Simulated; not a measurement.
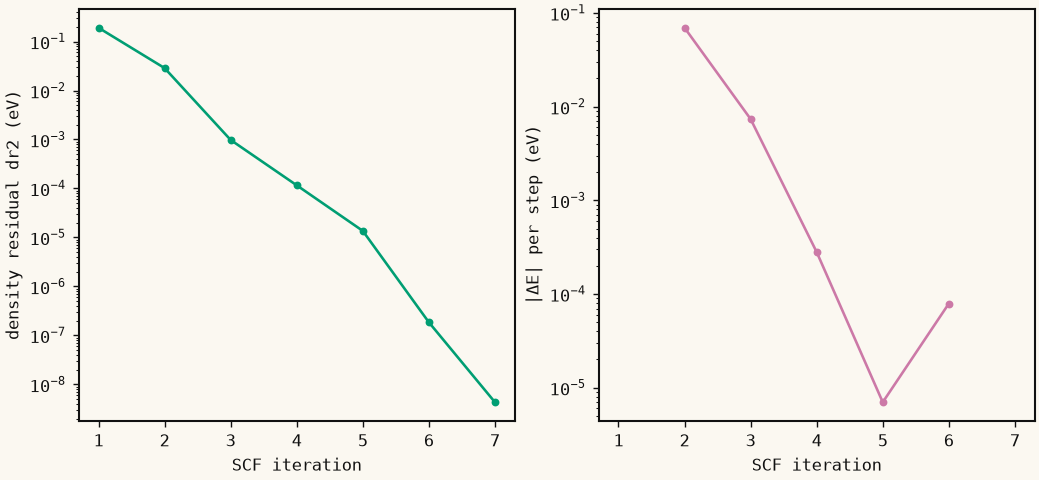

The plot shows the SCF iterations of a calculation: density residual dr2, step-to-step change of the Harris–Foulkes energy. Energy differences below 3 × 10⁻⁶ eV aren't drawn. The starting density is a sum of atomic densities corrected by a trained network.

InHg (2 atoms in the cell), run with an electronic-structure code.

```
crystal:
  lattice:
    - [3.6284040341, 0.0, 0.0]
    - [-1.814202017, 3.1422900687, 0.0]
    - [1.814202017, 1.0474300229, 4.3223169076]
  atoms:
    - { symbol: In, position: [0.0, 0.5, 0.5] }
    - { symbol: Hg, position: [0.0, 0.0, 0.0] }
basis:
  ecutwfc: 420
kpoints:
  mp_grid: { grid: [1, 1, 1] }
hamiltonian:
  xc: pbesol
scf:
  occupations: { method: gaussian, width: 0.1 }
  max_iter: 75
output:
  forces: true
  eigenvalues: true
  stress: true
```

Command:
```bash
dft run input.yaml --threads 2 --pin off --max-ram 5632MiB --backend cpu --events-out ev --progress --plain --runs-dir out
```

> Did the calculation converge?

The run converged; it took 7 iterations. The residual falls at every step.

> Is anything amiss with this input?

The input holds a fault (one k-point for a small cell). The SCF closed all the same, which doesn't make the results meaningful for the real system.

Time and hardware: the run behind this (2 atoms in its input) took 0.37 s (wall time) on 2 threads of Arm Neoverse V2, with a peak memory of 0.27 GiB. The host was shared with other jobs. The program was a development build.
